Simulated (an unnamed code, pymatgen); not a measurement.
# The cell of InAs by eight functionals, against the measured one

InAs, cubic, space group F4̄3m (No. 216), with a = 6.058 Å, as measured (Physical Review, Serie 3. B - Condensed Matter 41, 12079 (1990)). The cell and the atoms were relaxed at zero pressure with eight functionals in the unnamed code.

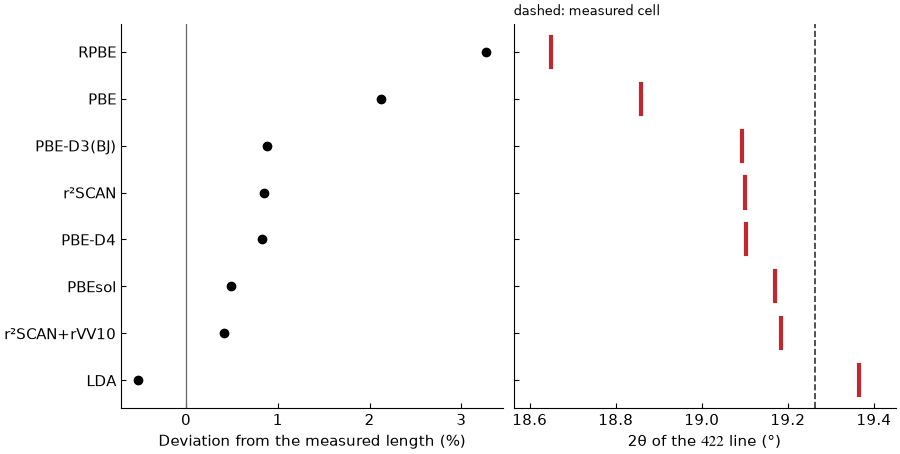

r²SCAN+rVV10 comes closest to the measured volume (+1.2 %); LDA gives the smallest cell (−1.5 %) and RPBE the largest (+10.1 %). LDA, PBEsol and PBE follow in their usual order: LDA binds most strongly, PBE least. The dispersion correction in PBE-D4 makes the cell's volume 3.7 % smaller than with PBE alone. In a powder pattern that matters: with X-rays of 0.4138 Å the (422) line stands at 19.26° for the measured cell and between 18.65° and 19.37° for the computed ones, a smaller cell giving the larger angle. The computed cells leave out thermal expansion and zero-point motion, which usually make a real cell slightly larger; the temperature of the measurement isn't recorded.

| functional | a (Å) | volume (%) |
| --- | --- | --- |
| measured | 6.058 |  |
| LDA | 6.027 | −1.5 |
| r²SCAN+rVV10 | 6.083 | +1.2 |
| PBEsol | 6.088 | +1.5 |
| PBE-D4 | 6.108 | +2.5 |
| r²SCAN | 6.109 | +2.6 |
| PBE-D3(BJ) | 6.111 | +2.7 |
| PBE | 6.187 | +6.5 |
| RPBE | 6.256 | +10.1 |

Wall times of the underlying runs (InAs), all on 4 threads of Arm Neoverse V1, shared host:

| program | run | level | atoms | k-mesh | cutoff | wall time |
| --- | --- | --- | --- | --- | --- | --- |
| pymatgen | X-ray powder pattern | – | – | – | – | 2.8 s |
| unnamed code | cell relaxation | PBE | 2 | 9×9×9 | 420 eV | 6 s |
| unnamed code | cell relaxation | LDA | 2 | 9×9×9 | 420 eV | 3.3 s |
| unnamed code | cell relaxation | PBEsol | 2 | 9×9×9 | 420 eV | 3.5 s |
| unnamed code | cell relaxation | PBE-D3(BJ) | 2 | 9×9×9 | 420 eV | 4.2 s |
| unnamed code | cell relaxation | PBE-D4 | 2 | 9×9×9 | 420 eV | 4.2 s |
| unnamed code | cell relaxation | RPBE | 2 | 9×9×9 | 420 eV | 4.8 s |
| unnamed code | cell relaxation | r2SCAN | 2 | 9×9×9 | 500 eV | 11 s |
| unnamed code | cell relaxation | r2SCAN+rVV10 | 2 | 9×9×9 | 500 eV | 14 s |
